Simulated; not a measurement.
# Which axis? Three views of TiSb

TiSb, hexagonal, space group P6₃/mmc (No. 194); a = 3.981 Å and c = 6.207 Å. Cell and atoms were relaxed with PBEsol.

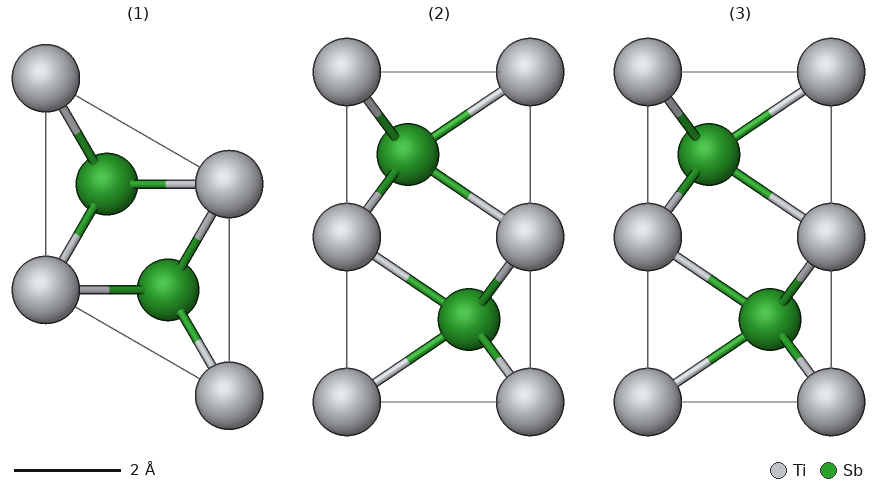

**Which panel looks down c?** Panel (1). Down c the outline of a hexagonal cell is a rhombus with angles of 60° and 120°, 3.98 Å on a side. The other two show rectangles of 3.45 by 6.21 Å, since a and b make an angle of 120° and so one of them is seen foreshortened.

Atoms that lie behind one another merge in such a view: the 14 balls drawn show at 8 places down a, 8 places down b and 6 places down c.

The run says nothing on whether this crystal structure is the stable one.

The run (cell relaxation, PBEsol, TiSb, 4 atoms, k-mesh 11×11×6, cutoff 420 eV) took 91 s on 1 thread of Arm Neoverse N1, shared host.
